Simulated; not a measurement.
# GaSb: what the fields show

```
Ga Sb
1.0
     5.36472    0.00000    0.00000
     0.00000    0.00000   -6.60749
     0.00000    6.66932    0.00000
Ga Sb
4 4
Direct
  0.50000 0.50000 0.00000
  0.00000 0.50000 0.50000
  0.00000 0.00000 0.00000
  0.50000 0.00000 0.50000
  0.75000 0.75000 0.25000
  0.25000 0.75000 0.75000
  0.25000 0.25000 0.25000
  0.75000 0.25000 0.75000
```

Space group F222; changed on purpose from its base cell (strain +e along x and -e along y -0.1000, strain +e along z and -e/2 along x and y +0.0733).

The calculation used DFT PBE, scalar-relativistic, plane waves, PAW.

The density is the valence pseudo-density of a PAW calculation; it isn't the true density close to the nuclei.

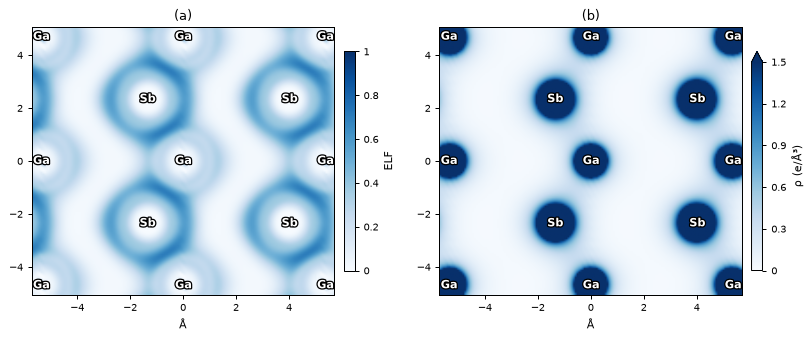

Figure 1. (a) ELF; (b) valence pseudo-density on the (011) plane of the conventional cell.

> Describe what can be read from this map.

The section cuts through Ga and Sb sites. Ga–Sb (2.70 Å): ρ is about 0.38 e/Å³ halfway; the ELF peaks at about 0.70 between the atoms. Between the atoms the lowest density in this plane is 0.01 e/Å³. The features right at Ga lie inside the PAW spheres, where the map follows smoothed inner orbitals and isn't to be read closely.

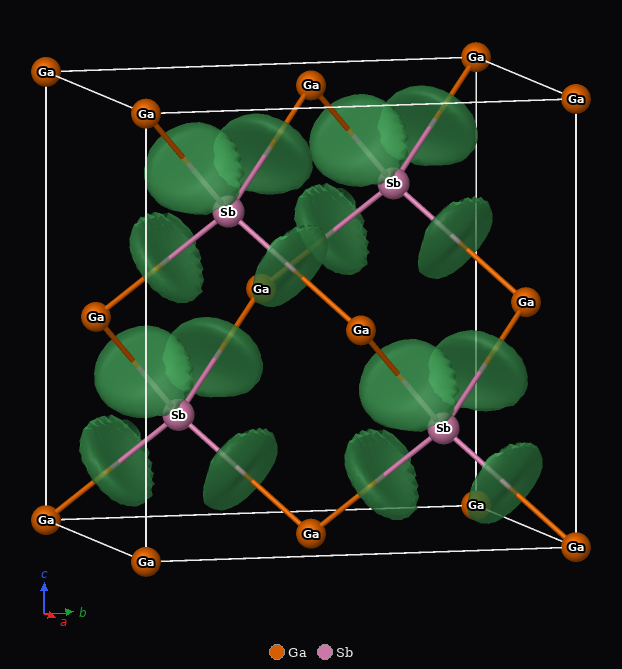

Figure 2. Isosurface of the ELF at 0.6 (green), seen slightly off an axis. Core shells and regions of very low density are left out. Sticks mark near contacts.

> What do the ELF domains correspond to?

At this value the surface marks out 16 regions between bonded Ga–Sb atoms, counted in one cell of 8 atoms. Any copies at cell faces, edges or corners count once.

> Does the calculation give a band gap?

It is gapless in this calculation (a metal or semimetal).

Run time: the PBE single point behind this (2 atoms in its input) took 19 s of wall time on one thread of Intel Xeon 6975P-C (Granite Rapids), with a peak memory of 0.6 GiB. The command was `dft run input.yaml --threads 1 --pin off --max-ram 2048MiB --backend cpu --events-out ev --progress --plain --runs-dir out`. The host was shared, and the program was a development build.
